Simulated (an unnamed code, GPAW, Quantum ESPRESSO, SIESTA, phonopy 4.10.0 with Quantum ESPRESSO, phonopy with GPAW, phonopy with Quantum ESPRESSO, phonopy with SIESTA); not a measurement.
# BiTeBr (P3m1): zone-centre modes from displaced atoms

Wanted: relaxed cell and Γ modes of BiTeBr (P3m1), from more than one program.

Program: Quantum ESPRESSO 7.5. Level of theory: DFT LDA, scalar-relativistic, plane waves, JTH PAW pseudopotentials (first level). Results are calculated unless marked as measured.

### 1. The structure

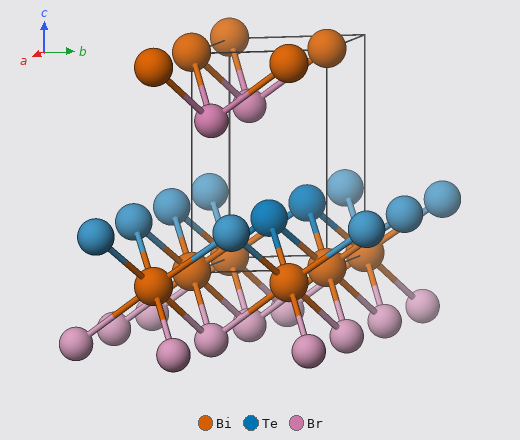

The starting structure, seen slightly off an axis (bismuth orange, tellurium blue, bromine pink). 2×1×1 cells are drawn. Some periodic images of atoms are drawn too.

### 2. A probe with smearing

A cheap run with smearing and empty bands tells whether the crystal has a gap, which sets the smearing width and the k meshes later on.

This step: DFT LDA, scalar-relativistic, plane waves, PAW; PAW set soft_1 (unnamed code).

Input file input.yaml:

```yaml
crystal:
  lattice:
    - [4.3096251506, 0.0, 0.0]
    - [-2.1548125753, 3.7322448612, 0.0]
    - [0.0, 0.0, 6.80777322]
  atoms:
    - { symbol: Bi, position: [0.0, 0.0, 0.00614795] }
    - { symbol: Te, position: [0.33333333, 0.66666667, 0.26093199] }
    - { symbol: Br, position: [0.66666667, 0.33333333, 0.73292006] }
kpoints:
  mp_grid: { grid: [6, 6, 4] }
hamiltonian:
  xc: lda
  pseudopotentials: { kind: paw, paw: { folder: soft_1 }, xc_functional: pbe }
scf:
  occupations: { method: gaussian, width: 0.1 }
output:
  forces: true
  stress: true
  eigenvalues: true
```

Run with:

```bash
dft run input.yaml --threads 4 --pin off --max-ram 9216MiB --backend cpu --events-out ev --progress --plain --runs-dir out
```

Numbers of over 12 decimals in the logs are rounded to 6 here.

The program printed:

```text
Engine: dft, aarch64-unknown-linux-gnu
Pseudopotentials: kind: paw
Pseudopotential: Bi, paw, valence charge 15, recommended cutoff 420 eV (normal), soft_1/Bi.paw
Pseudopotential: Te, paw, valence charge 16, recommended cutoff 420 eV (normal), soft_1/Te.paw
Pseudopotential: Br, paw, valence charge 7, recommended cutoff 420 eV (normal), soft_1/Br.paw
Functional definition: SPW92
  exchange = slater_x
  correlation = pw_c
Crystal: 3 atoms, lattice volume = 109.500 Å³
Basis set: ecut = 420 eV, 2153 PW (Γ)
Bands: 23, of which v1, the nominal top of the filled ones, is band 19 counted from 1 (18 counted from 0)
Symmetry: 6 space group operations
Space group: P3m1 (ITA 156), of the structure as read, at distance tolerance 4.8e-5 Å
k-points: 24 of 144 (time reversal used)
Non-local potential: Bi, projectors of the file, l = 0: 2, l = 1: 2, l = 2: 2, l = 3: 1
[...]
E_ewald      = -2900.988489
  E_core_change = 0.880332  (= ΣΔE_core)
  E_smearing   = -0.000000  (= −TS)
  E_closure    = 0.000000  (closes the sum)
  Σ components = -21610.261037   (vs F -21610.261037, Δ=0.00e0)
--- Forces (eV/Å), atoms counted from 1 ---
  atom   1  Bi     0.00000000    -0.00000000     0.01226416
  atom   2  Te    -0.00000000    -0.00000000    -0.18281201
  atom   3  Br     0.00000000     0.00000000     0.17054069
  max |Σ_I F_I| component: 7.16e-6 eV/Å
--- Stress (GPa, compression-positive) ---
       -2.206752       0.000000       0.000000
       -0.000000      -2.206752      -0.000000
        0.000000      -0.000000      -2.317668
  P = ⅓ Tr σ = -2.2437 GPa (-22.437 kbar)
--- Band table (eV; the first three rows and the last of 24) ---
  k-point 0: bands = [... 15 lower, 3.5839, 4.5675, 4.7788, 4.7788, 6.8581, 7.7061, 7.7061, 11.4435]
  k-point 1: bands = [... 15 lower, 3.5733, 4.8231, 4.8231, 4.9371, 6.6711, 7.6155, 7.6155, 11.5817]
  k-point 2: bands = [... 15 lower, 3.5630, 4.8686, 4.8686, 5.2815, 6.4360, 7.5257, 7.5257, 11.4762]
  k-point 23: bands = [... 15 lower, 1.9145, 4.1323, 4.5325, 4.8498, 7.5294, 8.3812, 8.7867, 12.3554]
[key lines of the parts left out:]
SCF converged after 9 iterations
Free energy (F): -21610.261037 eV
Fermi energy:    5.858758 eV
```

It took 2.4 s on 4 threads of Arm Neoverse V1, shared host; peak memory 0.36 GiB; 7.3 s of CPU time.

Worked out from the results:

| Property | Result |
| --- | --- |
| pressure | -2.244 GPa |
| gap on the k-mesh | 1.155 eV |
| volume per atom | 36.50 Å³ |

A gap of 1.2 eV opens on this mesh, so the crystal is taken as an insulator; the start stands at -2.2 GPa.

### 3. The level's own cell, Quantum ESPRESSO LDA

A level has its own equilibrium cell, which is sought here; levels that aren't relaxed below take the first one's cell. Plane waves with JTH PAW potentials: the basis doesn't move with the atoms and converges with the cutoff.

This step: DFT LDA, scalar-relativistic, plane waves, JTH PAW pseudopotentials (Quantum ESPRESSO 7.5).

Input file relax.py:

```python
import os
import numpy as np
from ase.io import read, write
from ase.calculators.espresso import Espresso, EspressoProfile
from ase.constraints import FixSymmetry
from ase.optimize import BFGS
from ase.filters import FrechetCellFilter

def calculator(label):
    return Espresso(profile=EspressoProfile(command='mpirun -n 4 pw.x -nk 4', pseudo_dir=os.path.abspath('pseudo')), directory=label,
                    pseudopotentials={'Bi': 'Bi.upf', 'Te': 'Te.upf', 'Br': 'Br.upf'}, kpts=(9, 9, 4),
                    input_data=dict(ecutwfc=54.0, ecutrho=270.0, occupations='smearing', smearing='gaussian', degauss=0.002, conv_thr=1e-10,
                                    mixing_beta=0.7, electron_maxstep=200, tprnfor=True, tstress=True, disk_io='none'))

atoms = read('POSCAR')
atoms.set_constraint(FixSymmetry(atoms, symprec=1e-3))
atoms.calc = calculator('relax')
opt = BFGS(FrechetCellFilter(atoms), trajectory='relax.traj')
if not opt.run(fmax=0.002, steps=80):
    raise RuntimeError('relaxation not converged')
print('cell', atoms.cell.cellpar().round(4), 'volume per atom', round(atoms.get_volume() / len(atoms), 4))
```

Input file POSCAR:

```
Bi Te Br
 1.0000000000000000
     4.3096251505999996    0.0000000000000000    0.0000000000000000
    -2.1548125752999998    3.7322448611999999    0.0000000000000000
     0.0000000000000000    0.0000000000000000    6.8077732199999996
 Bi  Te  Br 
   1   1   1
Direct
  0.0000000000000000  0.0000000000000000  0.0061479500000000
  0.3333333299999999  0.6666666699999999  0.2609319900000000
  0.6666666700000000  0.3333333299999999  0.7329200600000000
```

Run with:

```bash
python relax.py
```

The program printed:

```text
[banners, grids, parts of the stress and lines that vanish by symmetry left out]
[clock times left out]
Step          Energy          fmax
BFGS:    0   -19491.855011        0.563149
BFGS:    1   -19491.867301        0.478662
BFGS:    2   -19491.895415        0.339664
BFGS:    3   -19491.897547        0.292053
[...]
BFGS:   14   -19491.932538        0.024917
BFGS:   15   -19491.932551        0.001929
cell [  4.2209   4.2209   6.2909  90.      90.     120.    ] volume per atom 32.3539
```

Step by step:

```csv
step,energy less that of the first step (eV),largest force (eV/Å),volume (Å³)
1,0.0000,0.1861,109.50
2,-0.0123,0.1408,108.63
3,-0.0404,0.3457,103.91
4,-0.0425,0.2973,103.88
5,-0.0506,0.2181,102.47
6,-0.0518,0.2334,102.02
7,-0.0592,0.3182,99.11
8,-0.0641,0.2435,97.61
9,-0.0690,0.0511,97.11
10,-0.0705,0.0400,97.44
11,-0.0713,0.0732,97.56
12,-0.0734,0.1270,97.71
13,-0.0757,0.1374,97.63
14,-0.0772,0.0884,97.34
15,-0.0775,0.0270,97.13
16,-0.0775,0.0021,97.06
```

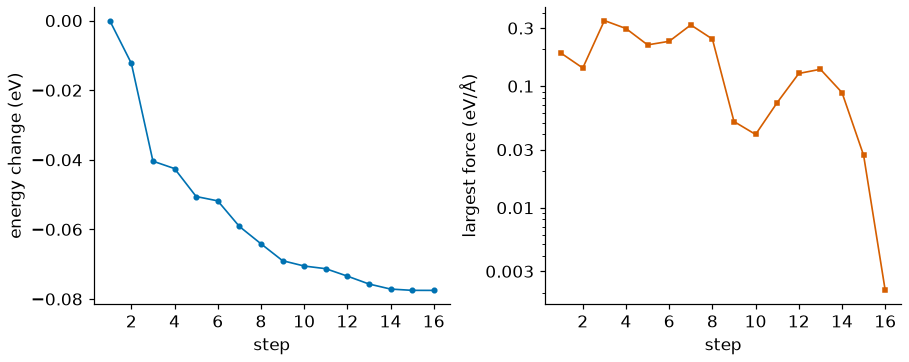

Energy and largest force along the relaxation.

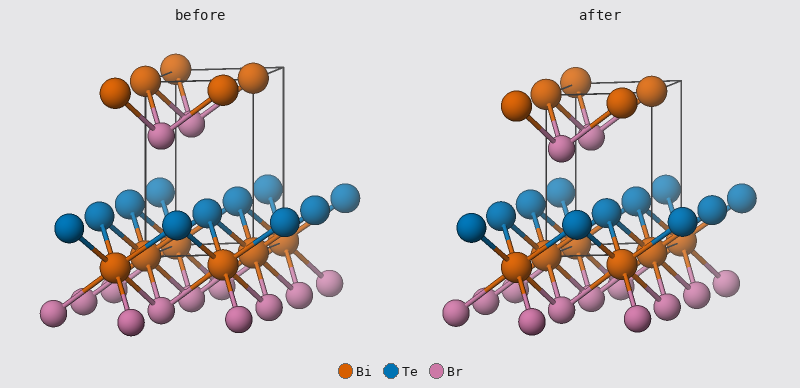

The structure before and after the relaxation, drawn at the same scale.

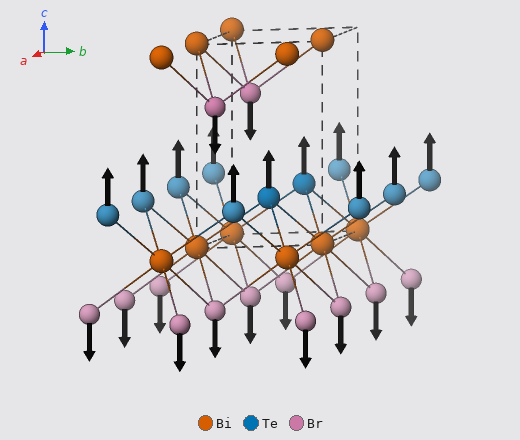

Displacements in the relaxation, exaggerated, measured against the changing cell; the longest in the cell stands for 0.13 Å. 2×1×1 cells are drawn. Some periodic images of atoms are drawn too.

| conventional cell, symmetrised | before | after | change |
| --- | --- | --- | --- |
| a (Å) | 4.310 | 4.221 | -2.1 % |
| b (Å) | 4.310 | 4.221 | -2.1 % |
| c (Å) | 6.808 | 6.291 | -7.6 % |
| volume (Å³/atom) | 36.50 | 32.35 | -11.4 % |

The atoms that moved most (Å, as changes of fractional coordinates times the final cell):

```csv
atom,dx,dy,dz,length
Br3,0.000,0.000,-0.135,0.135
Te2,0.000,0.000,0.133,0.133
```

Final coordinates:

```xyz
3
Lattice="4.2209 0.0000 0.0000 -2.1104 3.6554 0.0000 0.0000 0.0000 6.2909" Properties=species:S:1:pos:R:3 pbc="T T T"
Bi    0.0000    0.0000    0.0407
Te    0.0000    2.4369    1.7740
Br    2.1104    1.2185    4.4762
```

Numbers from this step:

- volume per atom: 32.35 Å³

The cutoff is raised for this step, since the stress converges more slowly than the forces and a low one would shrink the cell.

### 4. Displaced cells, Quantum ESPRESSO LDA (own cell)

At the zone centre all cells move alike, so single atoms of the unit cell are moved, by 0.02 Å along the few directions that symmetry leaves unlike.

Input file forces.py:

```python
import os
import numpy as np
from ase.io import read, write
from ase.calculators.espresso import Espresso, EspressoProfile
from glob import glob

def calculator(label):
    return Espresso(profile=EspressoProfile(command='mpirun -n 4 pw.x -nk 4', pseudo_dir=os.path.abspath('pseudo')), directory=label,
                    pseudopotentials={'Bi': 'Bi.upf', 'Te': 'Te.upf', 'Br': 'Br.upf'}, kpts=(9, 9, 4),
                    input_data=dict(ecutwfc=40.0, ecutrho=200.0, occupations='smearing', smearing='gaussian', degauss=0.002, conv_thr=1e-10,
                                    mixing_beta=0.7, electron_maxstep=200, tprnfor=True, tstress=False, disk_io='none'))

forces = []
for name in sorted(glob('POSCAR-*')):
    atoms = read(name, format='vasp')
    atoms.calc = calculator(name.replace('POSCAR', 'disp'))
    forces.append(atoms.get_forces())
    print(name, 'energy', round(atoms.get_potential_energy(), 6), 'eV  largest force', round(float(abs(forces[-1]).max()), 5), 'eV/A', flush=True)
np.save('forces.npy', np.array(forces))
```

Input file POSCAR:

```
Bi Te Br
 1.0000000000000000
     4.2208784957925269    0.0000000000000000    0.0000000000000000
    -2.1104392728962629    3.6553879892100207    0.0000000000000000
     0.0000000000000000    0.0000000000000000    6.2908891999999996
 Bi  Te  Br 
   1   1   1
Direct
  0.0000000000000000  0.0000000000000000  0.0064736000000000
  0.3333333333333333  0.6666666666666666  0.2819955000000000
  0.6666666666666666  0.3333333333333333  0.7115309000000001
```

Input file displace.py:

```python
import phonopy
from phonopy.interface.calculator import read_crystal_structure, write_supercells_with_displacements

cell, info = read_crystal_structure('POSCAR', interface_mode='vasp')
ph = phonopy.Phonopy(cell, supercell_matrix=[1, 1, 1], primitive_matrix='P')
ph.generate_displacements(distance=0.02)
write_supercells_with_displacements('vasp', ph.supercell, ph.supercells_with_displacements)
ph.save('phonopy_disp.yaml')
print(len(ph.supercells_with_displacements), 'displaced supercells of', len(ph.supercell), 'atoms')
```

Run with:

```bash
python displace.py
python forces.py
```

The program printed:

```text
POSCAR-001 energy -19491.905214 eV  largest force 0.15978 eV/A
POSCAR-002 energy -19491.905317 eV  largest force 0.15369 eV/A
POSCAR-003 energy -19491.905506 eV  largest force 0.12328 eV/A
POSCAR-004 energy -19491.905399 eV  largest force 0.13035 eV/A
POSCAR-005 energy -19491.906262 eV  largest force 0.05099 eV/A
POSCAR-006 energy -19491.906274 eV  largest force 0.0488 eV/A
```

The largest force components lie between 0.049 and 0.16 eV/Å. The forces are taken at 40 Ry, well under the cutoff of the relaxation, so they carry a larger basis error.

### 5. Force constants by phonopy, Quantum ESPRESSO LDA (own cell)

Forces over shifts give the constants, symmetry fills in the rest, and the drift of the forces is removed so that the acoustic modes vanish at Γ.

Input file phonons.py:

```python
import numpy as np
import phonopy

ph = phonopy.load('phonopy_disp.yaml', produce_fc=False, is_nac=False)
f = np.load('forces.npy')
ph.forces = f - f.mean(axis=1, keepdims=True)
ph.produce_force_constants()
ph.symmetrize_force_constants()
ph.run_qpoints([[0, 0, 0]])
print('THz', np.round(ph.qpoints.frequencies[0], 3))
ph.set_irreps([0, 0, 0], degeneracy_tolerance=0.05)
ph.show_irreps()
```

Run with:

```bash
python phonons.py
```

The program printed:

```text
THz [-0.    -0.     0.     2.351  2.351  3.332  3.546  3.546  4.874]

-------------------------------
  Irreducible representations
-------------------------------
q-point: [0. 0. 0.]
Point group: 3m
Point group at q-point: 3m

Original rotation matrices:

     1         2         3         4         5         6
 --------  --------  --------  --------  --------  --------
  1  0  0   0 -1  0  -1  1  0   0 -1  0  -1  1  0   1  0  0
  0  1  0   1 -1  0  -1  0  0  -1  0  0   0  1  0   1 -1  0
  0  0  1   0  0  1   0  0  1   0  0  1   0  0  1   0  0  1

Transformation matrix:

 1.000  0.000  0.000
 0.000  1.000  0.000
 0.000  0.000  1.000

Rotation matrices after transformation matrix:

     E        C3        C3        sgv       sgv       sgv
 --------  --------  --------  --------  --------  --------
  1  0  0   0 -1  0  -1  1  0   0 -1  0  -1  1  0   1  0  0
  0  1  0   1 -1  0  -1  0  0  -1  0  0   0  1  0   1 -1  0
  0  0  1   0  0  1   0  0  1   0  0  1   0  0  1   0  0  1

Character table:

  1 (  -0.000): Not found. Try adjusting tolerance value in IRREPS.
    ( 3,   0.0) ( 0,   0.0) ( 0,   0.0) ( 1,   0.0) ( 1,   0.0) ( 1,   0.0)

  4 (   2.351): E
    ( 2,   0.0) ( 1, 180.0) ( 1, 180.0) ( 0,   0.0) ( 0,   0.0) ( 0,   0.0)

  6 (   3.332): A1
    ( 1,   0.0) ( 1,   0.0) ( 1,   0.0) ( 1,   0.0) ( 1,   0.0) ( 1,   0.0)

  7 (   3.546): E
    ( 2,   0.0) ( 1, 180.0) ( 1, 180.0) ( 0,   0.0) ( 0,   0.0) ( 0,   0.0)

  9 (   4.874): A1
    ( 1,   0.0) ( 1,   0.0) ( 1,   0.0) ( 1,   0.0) ( 1,   0.0) ( 1,   0.0)
```

Numbers from this step:

```yaml
highest_optical_zone_centre_mode_no_lo_to_term: 162.6 cm⁻¹
lowest_optical_zone_centre_mode: 78.41 cm⁻¹
```

No LO-TO term; unit eigenvectors of the mass-weighted matrix. The modes at Γ (shares of kinetic energy by element, %):

```
mode  frequency (cm⁻¹)  Bi %  Te %  Br %
   1               0.0    50    31    19
   2               0.0    50    31    19
   3               0.0    50    31    19
   4              78.4    30     0    70
   5              78.4    30     0    70
   6             111.1     6    15    79
   7             118.3    20    69    11
   8             118.3    20    69    11
   9             162.6    44    55     2
```

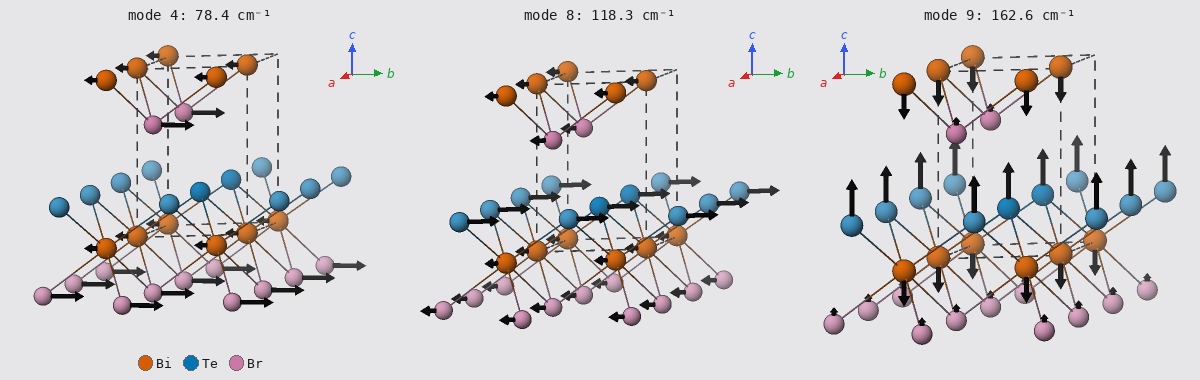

Displacement patterns of modes 4, 8 and 9 at Γ; arrows are exaggerated. 2×1×1 cells are drawn. Some periodic images of atoms are drawn too.

The lowest optical mode at Γ lies at 78 cm⁻¹.

### 6. Relaxing the cell, GPAW LDA

A level has its own equilibrium cell, which is sought here; levels that aren't relaxed below take the first one's cell. Plane waves don't move with the atoms and converge with the cutoff; the PAW setups add fixed atomic parts.

This step: DFT LDA, scalar-relativistic, plane waves, GPAW PAW setups (GPAW 26.7.0).

Input file relax.py:

```python
import os
import numpy as np
from ase.io import read, write
from gpaw import GPAW, PW, FermiDirac
from ase.constraints import FixSymmetry
from ase.optimize import BFGS
from ase.filters import FrechetCellFilter

def calculator(label):
    return GPAW(mode=PW(650), xc='LDA', kpts={'size': (9, 9, 4), 'gamma': True}, occupations=FermiDirac(0.01),
                convergence={'forces': 1e-4, 'density': 1e-7}, maxiter=200, txt=label + '.txt')

atoms = read('POSCAR')
atoms.set_constraint(FixSymmetry(atoms, symprec=1e-3))
atoms.calc = calculator('relax')
opt = BFGS(FrechetCellFilter(atoms), trajectory='relax.traj')
if not opt.run(fmax=0.002, steps=80):
    raise RuntimeError('relaxation not converged')
print('cell', atoms.cell.cellpar().round(4), 'volume per atom', round(atoms.get_volume() / len(atoms), 4))
```

POSCAR is that of step 4.

Run with:

```bash
mpirun -n 4 gpaw python relax.py
```

The program printed:

```text
[clock times left out]
Step          Energy          fmax
BFGS:    0      -12.762544        0.029933
BFGS:    1      -12.762577        0.024097
BFGS:    2      -12.762698        0.015219
BFGS:    3      -12.762707        0.013349
BFGS:    4      -12.762766        0.014021
BFGS:    5      -12.762781        0.012537
[...]
BFGS:   12      -12.762847        0.003862
BFGS:   13      -12.762849        0.003385
BFGS:   14      -12.762852        0.001401
cell [  4.222    4.222    6.3174  90.      90.     120.    ] volume per atom 32.5067
cell [  4.222    4.222    6.3174  90.      90.     120.    ] volume per atom 32.5067
cell [  4.222    4.222    6.3174  90.      90.     120.    ] volume per atom 32.5067
cell [  4.222    4.222    6.3174  90.      90.     120.    ] volume per atom 32.5067
```

The steps of the relaxation:

```
step  energy less that of the first step (eV)  largest force (eV/Å)  volume (Å³)
   1                                   0.0000                0.0299        97.06
   2                                   0.0000                0.0241        97.08
   3                                  -0.0002                0.0121        97.24
   4                                  -0.0002                0.0125        97.27
   5                                  -0.0002                0.0140        97.43
   6                                  -0.0002                0.0125        97.47
   7                                  -0.0003                0.0145        97.52
   8                                  -0.0003                0.0112        97.55
   9                                  -0.0003                0.0060        97.55
  10                                  -0.0003                0.0028        97.54
  11                                  -0.0003                0.0024        97.53
  12                                  -0.0003                0.0034        97.53
  13                                  -0.0003                0.0038        97.52
  14                                  -0.0003                0.0034        97.51
  15                                  -0.0003                0.0014        97.52
```

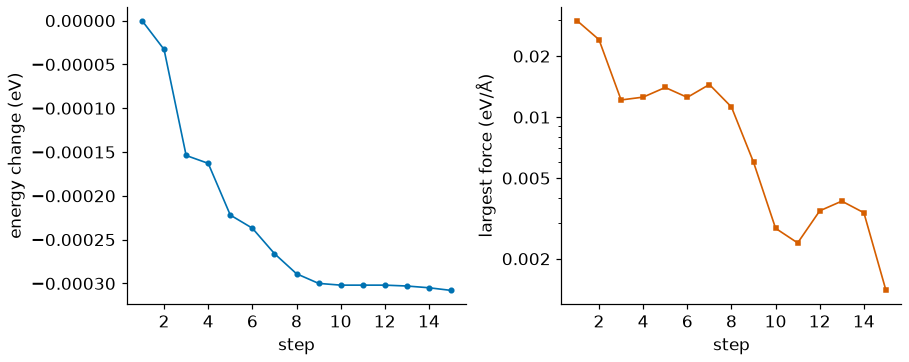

Energy and largest force along the relaxation.

| conventional cell, symmetrised | before | after | change |
| --- | --- | --- | --- |
| a (Å) | 4.221 | 4.222 | +0.0 % |
| b (Å) | 4.221 | 4.222 | +0.0 % |
| c (Å) | 6.291 | 6.317 | +0.4 % |
| volume (Å³/atom) | 32.35 | 32.51 | +0.5 % |

The relaxed structure:

```cif
data_structure
_symmetry_space_group_name_H-M 'P 1'
_symmetry_Int_Tables_number 1
_cell_length_a 4.2220
_cell_length_b 4.2220
_cell_length_c 6.3174
_cell_angle_alpha 90.000
_cell_angle_beta 90.000
_cell_angle_gamma 120.000
_cell_volume 97.52
loop_
_atom_site_label
_atom_site_type_symbol
_atom_site_fract_x
_atom_site_fract_y
_atom_site_fract_z
_atom_site_occupancy
Bi1 Bi 0.00000 0.00000 0.00671 1
Te2 Te 0.33333 0.66667 0.28067 1
Br3 Br 0.66667 0.33333 0.71262 1
```

Worked out from the results:

| Item | Value |
| --- | --- |
| volume per atom | 32.51 Å³ |

Its volume is 0.5 % above that of the first level. The cutoff is raised for this step, since the stress converges more slowly than the forces and a low one would shrink the cell.

### 7. Forces on displaced atoms, GPAW LDA (own cell)

Input file forces.py:

```python
import os
import numpy as np
from ase.io import read, write
from gpaw import GPAW, PW, FermiDirac
from glob import glob
from ase.parallel import parprint, world

def calculator(label):
    return GPAW(mode=PW(600), xc='LDA', kpts={'size': (9, 9, 4), 'gamma': True}, occupations=FermiDirac(0.01),
                convergence={'forces': 1e-4, 'density': 1e-7}, maxiter=200, txt=label + '.txt')

forces = []
for name in sorted(glob('POSCAR-*')):
    atoms = read(name, format='vasp')
    atoms.calc = calculator(name.replace('POSCAR', 'disp'))
    forces.append(atoms.get_forces())
    parprint(name, 'energy', round(atoms.get_potential_energy(), 6), 'eV  largest force', round(float(abs(forces[-1]).max()), 5), 'eV/A', flush=True)
if world.rank == 0:
    np.save('forces.npy', np.array(forces))
```

Input file POSCAR:

```
Bi Te Br
 1.0000000000000000
     4.2219550094484939    0.0000000000000000    0.0000000000000000
    -2.1109775047242461    3.6563202918173641    0.0000000000000000
     0.0000000000000000    0.0000000000000000    6.3173640999999998
 Bi  Te  Br 
   1   1   1
Direct
  0.0000000000000000  0.0000000000000000  0.0067128000000000
  0.3333333333333333  0.6666666666666666  0.2806679000000000
  0.6666666666666666  0.3333333333333333  0.7126190999999999
```

displace.py is that of step 4.

Run with:

```bash
python displace.py
mpirun -n 4 gpaw python forces.py
```

The program printed:

```text
POSCAR-001 energy -12.759894 eV  largest force 0.15793 eV/A
POSCAR-002 energy -12.75996 eV  largest force 0.15354 eV/A
POSCAR-003 energy -12.760151 eV  largest force 0.12283 eV/A
POSCAR-004 energy -12.760093 eV  largest force 0.12713 eV/A
POSCAR-005 energy -12.760918 eV  largest force 0.05031 eV/A
POSCAR-006 energy -12.760918 eV  largest force 0.04924 eV/A
```

Worked out from the results:

```yaml
net_force_left_over_by_displaced_cell: 0, 0, 0, 0, 0, 0 eV/Å
```

The largest force components lie between 0.049 and 0.16 eV/Å.

(Part 1 of 2 ends here.)

[Host names and launcher messages were left out of these logs when they were recorded.]

[Logs are printed without paths, hosts, clocks, repeated set-up lines and the standing remarks that a program may print on its own settings, such as how far it seeks lower states.]

[Hosts, paths, dates, database ids (printed as entryN), source tags and the programs' standing remarks are cut or masked in the printed files.]
